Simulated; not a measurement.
# Dopants and impurities in GaP

Foreign atoms in GaP (F4̄3m): N on a P site (N_P); Cl on a P site (Cl_P); Te on a P site (Te_P); H on a P site (H_P); O on a P site (O_P). All were run with HSE06, at geometries from r²SCAN. Each line is the lowest formation energy of one defect, its slope the charge, its dots the transition levels. Chemical potentials are those of the pure elements.

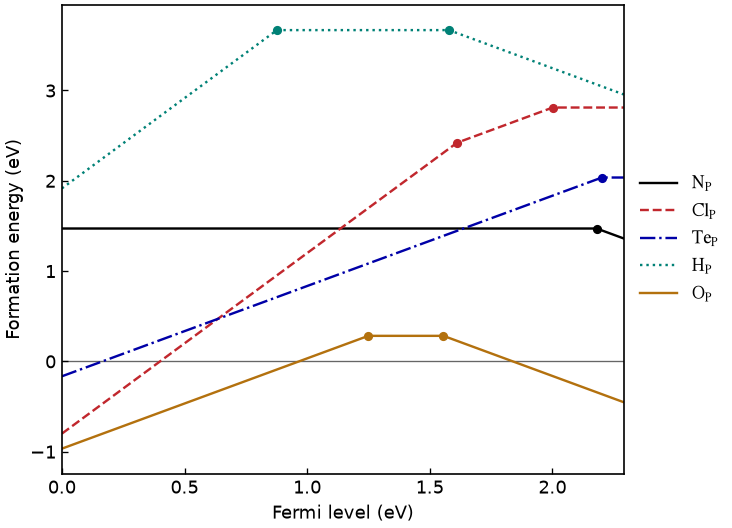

Te_P and Cl_P are donors with their level in the gap; Te_P has the shallowest, 0.09 eV below the conduction edge. H_P and O_P can act either way, depending on the Fermi level.

| defect | charge states | transition levels above the valence edge (eV) |
| --- | --- | --- |
| N_P | 0 to −1 | 0/−1 at 2.18 |
| Cl_P | +2 to 0 | +2/+1 at 1.61 and +1/0 at 2.00 |
| Te_P | +1 to 0 | +1/0 at 2.20 |
| H_P | +2 to −1 | +2/0 at 0.88 and 0/−1 at 1.58 |
| O_P | +1 to −1 | +1/0 at 1.25 and 0/−1 at 1.56 |

Charged states carry finite-size corrections of up to 0.58 eV. Levels within about 0.2 eV of a band edge can't be told from shallow ones in a cell of 54 atoms. The gap is 2.29 eV in HSE06. Compounds of the foreign elements can set lower chemical potentials, which raises each defect's energy by an amount of its own and leaves its levels alone; so compare slopes and levels rather than heights.

Unless a measurement is named, the values are calculated.

Wall times in the study that this comes from, which may hold more runs than are used here, on shared hosts:

| run | level | atoms | charge | k-mesh | cutoff | hardware | runs | wall time |
| --- | --- | --- | --- | --- | --- | --- | --- | --- |
| SCF and fields at the nuclei | HSE06, spin-polarised | 54 | -1 to +3 | 2×2×2 | 420 eV | 1 × NVIDIA GB200 (shared by up to 2 runs) with 32 threads of Arm Neoverse V2 | 9 | 44 to 76 s each |
| SCF | HSE06 | 2 to 54 | -1 to +2 | 2×2×2 to 6×6×6 | 420 eV | 1 × NVIDIA GB200 (shared by up to 2 runs) with 32 threads of Arm Neoverse V2 | 19 | 2.6 to 30 s each |
| place-levels (post-processing) | HSE06 | 54 | 0 | – | – | 32 threads of Arm Neoverse V2 | 5 | 0.19 to 0.33 s each |

Each time is that of one step. Some steps read the files of earlier runs, which need not all be listed here.
